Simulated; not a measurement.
## V_C-H in SiC (F-43m), charge +2

Aim: the structure, spin and electronic states of V_C-H in SiC (F-43m) with charge +2. The model is a cell of 54 host atoms with 1 C taken out and 1 H put in.

Main program and level: unnamed code; plane-wave PAW DFT, r2SCAN; relaxation and single points of a defect supercell at fixed charge in a uniform background.

## (1) The starting structure

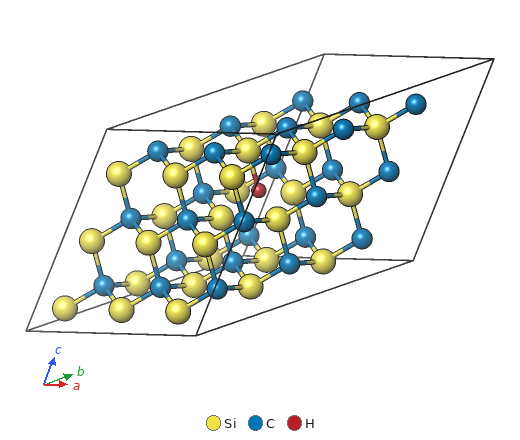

The cell as given, from a free direction (silicon yellow, carbon blue, hydrogen red).

The cell holds 54 atoms: 27 Si, 26 C and 1 H. Cell: a = 9.242 Å, b = 9.242 Å, c = 9.242 Å, α = 60.0°, β = 60.0°, γ = 60.0°. It derives from SiC (space group F-43m). Nearest the centre at fractional (0.417, 0.417, 0.417): H54 at 0.19 Å, Si28 at 1.89 Å, Si32 at 1.89 Å, Si44 at 1.89 Å, Si27 at 1.89 Å, C45 at 3.08 Å, C33 at 3.08 Å, C16 at 3.08 Å. The cell carries charge +2.

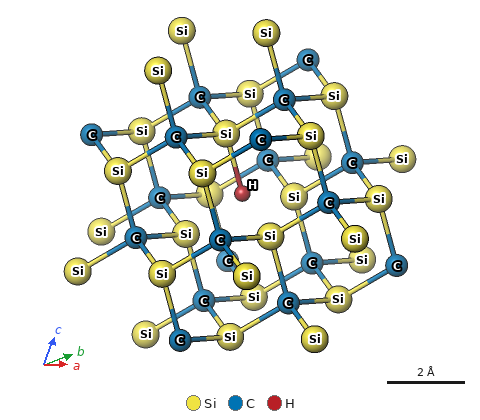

The atoms within 5 Å of the centre.

Structure file:

```xyz
54
Lattice="0.0000 6.5349 6.5349 6.5349 0.0000 6.5349 6.5349 6.5349 0.0000" Properties=species:S:1:pos:R:3 pbc="T T T"
Si    0.0000    0.0000    0.0000
C     1.0891    1.0891    1.0891
Si    2.1783    2.1783    0.0000
C     3.2674    3.2674    1.0891
Si    4.3566    4.3566    0.0000
C     5.4457    5.4457    1.0891
Si    2.1783    0.0000    2.1783
C     3.2674    1.0891    3.2674
Si    4.3566    2.1783    2.1783
C     5.4457    3.2674    3.2674
Si    6.5349    4.3566    2.1783
C     7.6240    5.4457    3.2674
Si    4.3566    0.0000    4.3566
C     5.4457    1.0891    5.4457
Si    6.5349    2.1783    4.3566
C     7.6240    3.2674    5.4457
Si    8.7132    4.3566    4.3566
C     9.8023    5.4457    5.4457
Si    0.0000    2.1783    2.1783
C     1.0891    3.2674    3.2674
Si    2.1783    4.3566    2.1783
C     3.2674    5.4457    3.2674
Si    4.3566    6.5349    2.1783
C     5.4457    7.6240    3.2674
Si    2.1783    2.1783    4.3566
C     3.2674    3.2674    5.4457
Si    4.3566    4.3566    4.3566
Si    6.5349    6.5349    4.3566
C     7.6240    7.6240    5.4457
Si    4.3566    2.1783    6.5349
C     5.4457    3.2674    7.6240
Si    6.5349    4.3566    6.5349
C     7.6240    5.4457    7.6240
Si    8.7132    6.5349    6.5349
C     9.8023    7.6240    7.6240
Si    0.0000    4.3566    4.3566
C     1.0891    5.4457    5.4457
Si    2.1783    6.5349    4.3566
C     3.2674    7.6240    5.4457
Si    4.3566    8.7132    4.3566
C     5.4457    9.8023    5.4457
Si    2.1783    4.3566    6.5349
C     3.2674    5.4457    7.6240
Si    4.3566    6.5349    6.5349
C     5.4457    7.6240    7.6240
Si    6.5349    8.7132    6.5349
C     7.6240    9.8023    7.6240
Si    4.3566    4.3566    8.7132
C     5.4457    5.4457    9.8023
Si    6.5349    6.5349    8.7132
C     7.6240    7.6240    9.8023
Si    8.7132    8.7132    8.7132
C     9.8023    9.8023    9.8023
H     5.5542    5.5542    5.3373
```

Known beforehand: the electronic dielectric constant, 7.06, and the static one, 10.43, computed on the host (DFPT, PBEsol, on the r2SCAN cell), and a cell off the functional's own equilibrium shifts the ionic part.

The cell's shortest repeat is 9.2 Å.

The run is spin-polarised, with the moment locked to 1 μB.

## (2) Geometry, r2SCAN

Random displacements of about 0.05 Å break the site symmetry at the start, so that the relaxation can reach a distorted minimum if there is one. Forces are taken on a 2×2×2 shifted mesh. The cell holds 2 electrons fewer than the neutral one, with a uniform background that keeps it neutral on the whole. The electron count is odd, so at least one spin is unpaired; this run locks the moment at 1 μB.

Contents of qp2_M1.relax/input.yaml:

```yaml
crystal:
  lattice:
    - [0.0, 2.17829624, 2.17829624]
    - [2.17829624, 0.0, 2.17829624]
    - [2.17829624, 2.17829624, 0.0]
  atoms:
    - { symbol: Si, position: [0.0, 0.0, 0.0] }
    - { symbol: C, position: [0.25, 0.25, 0.25] }
  supercell: [3, 3, 3]
  defects:
    - { vacancy: 27 }
    - { interstitial: { symbol: H, position: [0.408371, 0.408371, 0.441553] } }
total_charge: 2
basis:
  ecutwfc: 500
  xc_grid: 2
hamiltonian:
  xc: r2scan
  pseudopotentials: { kind: paw, paw: { folder: soft_1 } }
kpoints:
  mp_grid: { grid: [2, 2, 2], shift: [0.5, 0.5, 0.5] }
magnetization:
  spin_polarized: true
  initial_magnetization: 1
  spin_locking: { lock_magnetization: hard }
scf:
  occupations: { method: fixed }
  max_iter: 100
output:
  forces: true
  charged_corrections:
    epsilon: 7.06
    static_epsilon: 10.43
    defect_position: [0.416667, 0.416667, 0.416667]
relax:
  f_tol: 0.02
  max_steps: 80
  random_displacement: { amplitude: 0.05, seed: 640 }
checkpoint:
  write: "../qp2_M1.relax.run"
  compress: false
  write_wavefunctions: true
  write_every: 100000
```

Run with:

```
dft run input.yaml --threads 4 --pin off --max-ram 7536MiB --backend cpu --events-out ev --progress --plain --runs-dir out
```

Numbers of over 12 decimals in the logs are rounded to 6 here.

Output:

```text
[... repeated set-up lines and file paths are left out, and long positions are rounded to six places ...]
Warning: This run holds its total moment fixed (magnetization.spin_locking.lock_magnetization: hard) and mixes its density by anderson or broyden (scf.mixing.algorithm, typed or taken by auto). [...]
Engine: dft, aarch64-unknown-linux-gnu
Pseudopotentials: kind: paw
Pseudopotential: Si, paw, valence charge 4, recommended cutoff 500 eV (meta_gga), soft_1/Si.paw
Pseudopotential: C, paw, valence charge 4, recommended cutoff 500 eV (meta_gga), soft_1/C.paw
Pseudopotential: H, paw, valence charge 1, recommended cutoff 500 eV (meta_gga), soft_1/H.paw
Functional definition: r2SCAN
  parameter k0 = 0.174
  parameter k1 = 0.065
  parameter a1 = 4.9479
  exchange = r2scan_x(k0 = k0, k1 = k1, a1 = a1)
  correlation = r2scan_c
Crystal: 54 atoms, lattice volume = 558.142 Å³
Basis set: ecut = 500 eV, 14163 PW (Γ), exchange–correlation on 144×144×144 points (8 copies of the dense FFT grid, shifted against one another)
Bands: 160, of which v1, the nominal top of the filled ones, is band 106 counted from 1 (105 counted from 0)
Symmetry: 1 space group operations
k-points: 4 of 8 (time reversal used)
Non-local potential: Si, projectors of the file, l = 0: 2, l = 1: 2, l = 2: 1
Non-local potential: C, projectors of the file, l = 0: 2, l = 1: 2, l = 2: 1
Non-local potential: H, projectors of the file, l = 0: 2, l = 1: 1
PAW form: soft (Blöchl's): semilocal exchange-correlation on the pseudo side does not see the compensation charge
PAW frozen core: Si, regenerated for the run's functional (the file was generated under x = pbe(κ = 0.804, μ = 0.219515), c = pbe(β = 0.066725))
PAW frozen core: C, regenerated for the run's functional (the file was generated under x = pbe(κ = 0.804, μ = 0.219515), c = pbe(β = 0.066725))
PAW one-centre angular grid: Si, 302 points (default); XC on 160 Gauss nodes
PAW one-centre angular grid: C, 302 points (default); XC on 219 of its mesh's 2255 points in the sphere
PAW one-centre angular grid: H, 302 points (default); XC on 160 Gauss nodes
Initial density: superposition of atomic densities (chi_scale 0.1, normalization cell)
Starting moments: Σ|m| = 1 μB on 54 of 54 sites
Initial wavefunctions: pseudopotential atomic-orbital guess
Functional: x = r2scan, c = r2scan; τ floored in thin density (d = 2e-4 eV/Å³)
SCF iter   1: F=—  HF=-23885.186063 eV  |F-HF|=—  |Δ(HF+E_count)|=         —  Δρ=7.49e-2 (↑7.36e-2 ↓7.49e-2)  dr2=1.64e2  dr2_τ=3.78e0  dr2_m=2.69e-2  M=1.000 μB ∫|m|=1.001 μB  β_m=1.20  ethr=3.10e-3  ⟨swp⟩=4.1  Hψ=4466  notcnv=0  defer=415
preconditioner: auto → Resta (q_TF=auto, 2.320 Å⁻¹)  ε∞=3.8  [insulator: Δε(μ)=0.024 eV  Ē_g=13.592 eV  n_scr=112 (ndim 8)  ℏωp=22.8 eV  f_vac=0.000  ε∞_Penn≈3.8]
spin=Collinear: Resta preconditioning applied to the charge; magnetization (m = ρ↑ − ρ↓) channel mixes plain (no charge-response kernel on spin).
SCF iter   2: F=—  HF=-23852.659880 eV  |F-HF|=—  |Δ(HF+E_count)|=    3.25e1  Δρ=4.25e-2 (↑4.24e-2 ↓4.25e-2)  dr2=5.18e1  dr2_τ=2.18e-1  dr2_m=9.75e-4  M=1.000 μB ∫|m|=1.053 μB  β_m=1.20  ethr=3.10e-3  ⟨swp⟩=3.0  Hψ=2245  notcnv=0  defer=416  κ⁻¹=1.0e0(r=1)
SCF iter   3: F=—  HF=-23842.724034 eV  |F-HF|=—  |Δ(HF+E_count)|=    9.94e0  Δρ=1.59e-2 (↑1.58e-2 ↓1.59e-2)  dr2=3.89e0  dr2_τ=1.81e-2  dr2_m=3.23e-4  M=1.000 μB ∫|m|=1.153 μB  β_m=1.20  ethr=3.10e-3  ⟨swp⟩=3.1  Hψ=2238  notcnv=0  defer=416  κ⁻¹=5.5e-2(r=2)
SCF iter   4: F=—  HF=-23843.080357 eV  |F-HF|=—  |Δ(HF+E_count)|=   3.56e-1  Δρ=1.08e-2 (↑1.08e-2 ↓1.08e-2)  dr2=1.61e0  dr2_τ=7.76e-3  dr2_m=1.16e-4  M=1.000 μB ∫|m|=1.194 μB  β_m=1.20  ethr=1.84e-3  ⟨swp⟩=2.1  Hψ=1205  notcnv=0  defer=414  κ⁻¹=3.5e-3(r=3)
SCF iter   5: F=—  HF=-23843.333132 eV  |F-HF|=—  |Δ(HF+E_count)|=   2.53e-1  Δρ=1.34e-3 (↑1.33e-3 ↓1.34e-3)  dr2=5.80e-2  dr2_τ=3.15e-4  dr2_m=3.30e-4  M=1.000 μB ∫|m|=1.215 μB  β_m=1.20  ethr=7.62e-4  ⟨swp⟩=2.6  Hψ=1510  notcnv=0  defer=420  κ⁻¹=8.4e-5(r=4)
SCF iter   6: F=—  HF=-23843.331696 eV  |F-HF|=—  |Δ(HF+E_count)|=   1.44e-3  Δρ=1.01e-3 (↑9.73e-4 ↓1.01e-3)  dr2=1.99e-2  dr2_τ=1.06e-4  dr2_m=1.75e-5  M=1.000 μB ∫|m|=1.192 μB  β_m=1.20  ethr=2.75e-5  ⟨swp⟩=2.5  Hψ=1551  notcnv=0  defer=420  κ⁻¹=8.4e-5(r=5)
SCF iter   7: F=—  HF=-23843.334448 eV  |F-HF|=—  |Δ(HF+E_count)|=   2.75e-3  Δρ=4.01e-4 (↑4.01e-4 ↓3.55e-4)  dr2=1.92e-3  dr2_τ=1.34e-5  dr2_m=2.52e-5  M=1.000 μB ∫|m|=1.181 μB  β_m=1.20  ethr=9.41e-6  ⟨swp⟩=3.0  Hψ=1558  notcnv=0  defer=420  κ⁻¹=5.0e-6(r=6)
SCF iter   8: F=—  HF=-23843.334903 eV  |F-HF|=—  |Δ(HF+E_count)|=   4.56e-4  Δρ=1.87e-4 (↑1.75e-4 ↓1.87e-4)  dr2=6.23e-4  dr2_τ=2.45e-6  dr2_m=4.60e-6  M=1.000 μB ∫|m|=1.188 μB  β_m=1.20  ethr=9.10e-7  ⟨swp⟩=2.0  Hψ=1937  notcnv=0  defer=420  κ⁻¹=1.9e-6(r=7)
SCF iter   9: F=—  HF=-23843.335091 eV  |F-HF|=—  |Δ(HF+E_count)|=   1.87e-4  Δρ=5.27e-5 (↑5.27e-5 ↓5.15e-5)  dr2=4.55e-5  dr2_τ=2.41e-7  dr2_m=2.37e-6  M=1.000 μB ∫|m|=1.189 μB  β_m=1.20  ethr=2.95e-7  ⟨swp⟩=2.4  Hψ=1686  notcnv=0  defer=420  κ⁻¹=4.4e-7(r=8)
SCF iter  10: F=—  HF=-23843.335113 eV  |F-HF|=—  |Δ(HF+E_count)|=   2.26e-5  Δρ=2.15e-5 (↑2.12e-5 ↓2.15e-5)  dr2=8.38e-6  dr2_τ=4.51e-8  dr2_m=1.45e-7  M=1.000 μB ∫|m|=1.187 μB  β_m=1.20  ethr=4.74e-9  ⟨swp⟩=4.9  Hψ=3823  notcnv=0  κ⁻¹=2.1e-7(r=8)
SCF iter  11: F=—  HF=-23843.335113 eV  |F-HF|=—  |Δ(HF+E_count)|=   1.63e-7  Δρ=1.20e-5 (↑1.09e-5 ↓1.20e-5)  dr2=2.05e-6  dr2_τ=1.17e-8  dr2_m=8.75e-8  M=1.000 μB ∫|m|=1.186 μB  β_m=1.20  ethr=3.97e-9  ⟨swp⟩=4.0  Hψ=3109  notcnv=0  κ⁻¹=5.1e-7(r=8)
SCF iter  12: F=-23843.335114 eV  HF=-23843.335114 eV  |F-HF|=7.75e-8  |Δ(HF+E_count)|=   5.85e-7  Δρ=5.16e-6 (↑5.16e-6 ↓4.80e-6)  dr2=4.70e-7  dr2_τ=3.00e-9  dr2_m=5.19e-9  M=1.000 μB ∫|m|=1.187 μB  ethr=9.73e-10  ⟨swp⟩=4.0  Hψ=3007  notcnv=0
SCF 1 converged in 12 iterations: F = -23843.335114 eV  dr2 = 4.70e-7
  greatest PAW one-centre occupation: 0.670 electrons in one spin orbital (limit 2), on the C atom at site 30 (counted from 0), in its partial waves of l = 0
relax step   1: F+E_penalty+E_count = -23843.33511414 eV  Δ(F+E_penalty+E_count) = +0.000e0 eV  max|allowed force component| = 2.607e0 eV/Å  Δτ_max = 0.0000 Å  (12 SCF iters, dr2 threshold 1.00e-5 eV, accepted)
[... the SCF cycles and remarks between the steps are left out from here to the last step ...]
relax step   2: F+E_penalty+E_count = -23845.84593386 eV  Δ(F+E_penalty+E_count) = -2.511e0 eV  max|allowed force component| = 1.471e0 eV/Å  Δτ_max = 0.1977 Å  (10 SCF iters, dr2 threshold 1.00e-4 eV, accepted)
[...]
SCF iter   5: F=—  HF=-23846.554430 eV  |F-HF|=—  |Δ(HF+E_count)|=   1.51e-4  Δρ=2.78e-5 (↑2.78e-5 ↓2.67e-5)  dr2=2.11e-5  dr2_τ=5.91e-8  dr2_m=5.25e-7  M=1.000 μB ∫|m|=1.125 μB  β_m=1.20  ethr=4.36e-8  ⟨swp⟩=2.6  Hψ=1802  notcnv=0  defer=394  κ⁻¹=1.9e-3(r=4)
SCF iter   6: F=—  HF=-23846.554433 eV  |F-HF|=—  |Δ(HF+E_count)|=   2.48e-6  Δρ=1.38e-5 (↑1.37e-5 ↓1.38e-5)  dr2=4.48e-6  dr2_τ=1.78e-8  dr2_m=7.98e-8  M=1.000 μB ∫|m|=1.125 μB  β_m=1.20  ethr=1.00e-8  ⟨swp⟩=2.0  Hψ=1606  notcnv=0  defer=397  κ⁻¹=8.4e-4(r=5)
SCF iter   7: F=—  HF=-23846.554434 eV  |F-HF|=—  |Δ(HF+E_count)|=   1.05e-6  Δρ=6.89e-6 (↑6.54e-6 ↓6.89e-6)  dr2=6.48e-7  dr2_τ=4.90e-9  dr2_m=5.31e-8  M=1.000 μB ∫|m|=1.125 μB  β_m=1.20  ethr=2.12e-9  ⟨swp⟩=2.0  Hψ=1527  notcnv=0  defer=397  κ⁻¹=2.1e-4(r=6)
SCF iter   8: F=—  HF=-23846.554434 eV  |F-HF|=—  |Δ(HF+E_count)|=   6.01e-7  Δρ=4.10e-6 (↑4.10e-6 ↓3.90e-6)  dr2=2.42e-7  dr2_τ=1.93e-9  dr2_m=7.19e-9  M=1.000 μB ∫|m|=1.125 μB  β_m=1.20  ethr=3.07e-10  ⟨swp⟩=2.6  Hψ=1738  notcnv=0  defer=397  κ⁻¹=4.3e-5(r=7)
SCF iter   9: F=—  HF=-23846.554434 eV  |F-HF|=—  |Δ(HF+E_count)|=   1.69e-7  Δρ=2.03e-6 (↑1.85e-6 ↓2.03e-6)  dr2=5.43e-8  dr2_τ=4.67e-10  dr2_m=1.05e-9  M=1.000 μB ∫|m|=1.125 μB  β_m=1.20  ethr=4.74e-11  ⟨swp⟩=5.0  Hψ=3999  notcnv=0  κ⁻¹=1.1e-5(r=8)
SCF iter  10: F=—  HF=-23846.554434 eV  |F-HF|=—  |Δ(HF+E_count)|=   5.45e-8  Δρ=8.71e-7 (↑8.71e-7 ↓8.03e-7)  dr2=9.38e-9  dr2_τ=7.60e-11  dr2_m=4.07e-10  M=1.000 μB ∫|m|=1.125 μB  β_m=1.20  ethr=2.57e-11  ⟨swp⟩=4.0  Hψ=3456  notcnv=0  κ⁻¹=4.7e-6(r=8)
SCF iter  11: F=-23846.554434 eV  HF=-23846.554434 eV  |F-HF|=8.62e-10  |Δ(HF+E_count)|=   1.08e-8  Δρ=3.65e-7 (↑3.65e-7 ↓3.49e-7)  dr2=2.11e-9  dr2_τ=1.09e-11  dr2_m=3.81e-11  M=1.000 μB ∫|m|=1.125 μB  ethr=4.44e-12  ⟨swp⟩=3.6  Hψ=2876  notcnv=0
SCF 9 converged in 11 iterations: F = -23846.554434 eV  dr2 = 2.11e-9
relax step   9: F+E_penalty+E_count = -23846.55443441 eV  Δ(F+E_penalty+E_count) = -5.734e-4 eV  max|allowed force component| = 1.683e-2 eV/Å  Δτ_max = 0.0423 Å  (11 SCF iters, accepted)
NSCF: frozen V_eff on 4 k-points
the band table was solved once a step of the walk had ended and its energy, with any forces and stress, was formed, with the checks that follow a solve (7670 applications of the Hamiltonian). They found nothing against the state; [...]
iter 1 solved again at ethr=1.01e-12 eV; its pass at ethr=3.10e-3 eV (dr2=2.12e-9 eV) is discarded
SCF iter   1: F=—  HF=-23846.554434 eV  |F-HF|=—  |Δ(HF+E_count)|=         —  Δρ=3.66e-7 (↑3.66e-7 ↓3.49e-7)  dr2=2.11e-9  dr2_τ=1.09e-11  dr2_m=3.87e-11  M=1.000 μB ∫|m|=1.125 μB  β_m=1.20  ethr=1.01e-12  ⟨swp⟩=2.0  Hψ=4330  notcnv=0
SCF iter   2: F=-23846.554434 eV  HF=-23846.554434 eV  |F-HF|=6.04e-10  |Δ(HF+E_count)|=  5.53e-10  Δρ=2.64e-7 (↑2.64e-7 ↓2.60e-7)  dr2=1.17e-9  dr2_τ=5.56e-12  dr2_m=3.08e-12  M=1.000 μB ∫|m|=1.125 μB  ethr=1.00e-12  ⟨swp⟩=2.0  Hψ=2126  notcnv=0
SCF 10 converged in 2 iterations: F = -23846.554434 eV  dr2 = 1.17e-9
NSCF: frozen V_eff on 4 k-points
the band table was solved once a step of the walk had ended and its energy, with any forces and stress, was formed, with the checks that follow a solve (4811 applications of the Hamiltonian). They found nothing against the state; [...]
SCF converged after 2 iterations
Stability not checked: this state was not tested for a lower state beside it, because the mixer in use, unlike msr1, does not test its closes by its own steps (another_mixer; see scf.mixing.algorithm and scf.lower_state_search)
Magnetization: 1.0000 μB (106.0000 up, 105.0000 down)
Absolute magnetization: 1.1283 μB (∫|ρ↑−ρ↓|, with the PAW one-centre terms)
Spin contamination: 0.0106 ħ² per cell (⟨S²⟩ above its minimum at these occupations)
Per-site moments (μB) at R_I (Å): [(0.000167072, 0.776505), (0.000234786, 0.773672), (0.00391687, 0.773672), [... 51 left out ...]
Free energy (F): -23846.554434 eV
Harris-Foulkes:  -23846.554434 eV  (|F-HF|=6.04e-10)
Internal energy: -23846.554434 eV  (E = F + TS)
E sigma→0 (E₀):  -23846.554434 eV
Fermi energy:    10.508857 (↑ 10.508857, ↓ 9.023899) eV
--- Per-component energies (eV) ---
  E_band       = 640.243350
  E_kinetic    = 3502.327794
  E_local      = -2655.493765  (includes V_loc(G=0)·N_el)
  E_nonlocal   = 1161.230897
  E_hartree    = 915.351939
  E_xc         = -2678.594850
  E_vxc        = -3097.788681  (∫ρ·V_xc dr)
  E_paw        = -16635.194023  (= ΣΔE_a)
  E_vpaw       = -244.511008  (= ΣTr[D̂ρ^β])
  E_aug_tail   = 0.000313  (compensation charges beyond the density's cutoff)
  E_vtau       = 143.773917  (kinetic-family band-sum trace: ∫τ·v_τ [+ j·A + Jᵃ·Aᵃ] dr)
  E_ewald      = -7453.474924
  E_core_change = -2.707815  (= ΣΔE_core)
  E_smearing   = -0.000000  (= −TS)
  E_closure    = 0.000000  (closes the sum)
  E_deformation_potential = 35.828981  (in the stress; not in F)
  Σ components = -23846.554434   (vs F -23846.554434, Δ=0.00e0)
--- Forces (eV/Å), atoms counted from 1 ---
  atom   1  Si     0.00271276     0.00281565     0.00535384
  atom   2  C     -0.00016799     0.00046900    -0.00086699
  [... 9 atoms left out ...]
  atom  12  C      0.00412628     0.00100609    -0.00434795
  [... 3 atoms left out ...]
  atom  16  C      0.00773548    -0.01128677     0.00851611
  [... 10 atoms left out ...]
  atom  27  Si     0.00157442     0.00113554     0.00672669
  atom  28  Si    -0.00573683     0.00448638     0.01678851
  atom  29  C      0.00573251     0.00477811    -0.00194411
  [... 2 atoms left out ...]
  atom  32  Si     0.00073379    -0.00956361    -0.01523342
  atom  33  C     -0.00283898     0.00935998     0.00017367
  [... 10 atoms left out ...]
  atom  44  Si    -0.00757555     0.00276175    -0.01378815
  atom  45  C      0.00306417     0.00314267     0.00058196
  [... 8 atoms left out ...]
  atom  54  H      0.00835017     0.00917565     0.00275839
  max |Σ_I F_I| component: 2.17e-3 eV/Å
--- Charged-cell corrections in eV (Makov–Payne, q = +2.000 e, ε = 10.430) ---
  F (periodic)     = -23846.554434  (uncorrected; the corrections below are reported, never added to it)
  E_corr1          = +0.968625  (monopole, q²α_M/2εL)
  F Makov-Payne    = -23845.585810  (F + E_corr1; no measured alignment; for a localised charge, not one spread in a band: unchecked)
  no potential alignment in this run, which stands beside a crystal: run the host's input off dft write-host-input, and read the two finished runs by dft place-levels (neither reads a slab, a wire or a sheet, whose cell leaves a vacuum)
--- Band table (eV; the first three rows and the last of 8) ---
  k-point 0 ↑: bands = ["-6.7822", "-5.7116", "-5.1056", "-5.0759", [... 152 left out ...] "17.7654", "17.8893", "17.8939", "18.0678"]
  k-point 1 ↑: bands = ["-6.4269", "-6.0457", "-5.6873", "-5.4155", [... 152 left out ...] "17.8219", "17.8755", "18.0037", "18.0147"]
  [... further k-points left out ...]
--- Relaxed structure (9 steps of the walk, 9 accepted, 0 SCFs on fresh bases) ---
  F+E_penalty+E_count = -23846.55443441 eV   max|allowed force component| = 1.683e-2 eV/Å
  atoms:
    - { symbol: Si, position: [0.000215, -4.694841852020681e-5, -0.001303] }
    - { symbol: C, position: [0.083289, 0.083024, 0.083301] }
    [... 9 atoms left out ...]
    - { symbol: C, position: [0.081540, 0.417140, 0.751027] }
    [... 3 atoms left out ...]
    - { symbol: C, position: [0.083607, 0.747645, 0.417010] }
    [... 10 atoms left out ...]
    - { symbol: Si, position: [0.326985, 0.326662, 0.319206] }
    - { symbol: Si, position: [0.326698, 0.326713, 0.688952] }
    - { symbol: C, position: [0.417434, 0.417213, 0.752258] }
    [... 2 atoms left out ...]
    - { symbol: Si, position: [0.325675, 0.693769, 0.320461] }
    - { symbol: C, position: [0.418043, 0.747104, 0.417035] }
    [... 10 atoms left out ...]
    - { symbol: Si, position: [0.694000, 0.325418, 0.320372] }
    - { symbol: C, position: [0.747292, 0.417811, 0.417019] }
    [... 8 atoms left out ...]
    - { symbol: H, position: [0.398449, 0.399188, 0.482494] }
```

The job ended after 9.4 min (4 threads of Arm Neoverse V1, shared host; peak memory 3.2 GiB; 37 min of CPU time).

[end of part 1 of 2]

[Logs are printed without paths, hosts, clocks, repeated set-up lines and the standing remarks that a program may print on its own settings, such as how far it seeks lower states.]

[Hosts, paths, dates, database ids (printed as entryN), source tags and the programs' standing remarks are cut or masked in the printed files.]

[A defect's name tells the site on which it was built; relaxed atoms can leave that site.]

[For some hosts the program warned that the k-mesh of the response run may be too coarse for force constants and the static dielectric constant; such warnings are not shown here.]
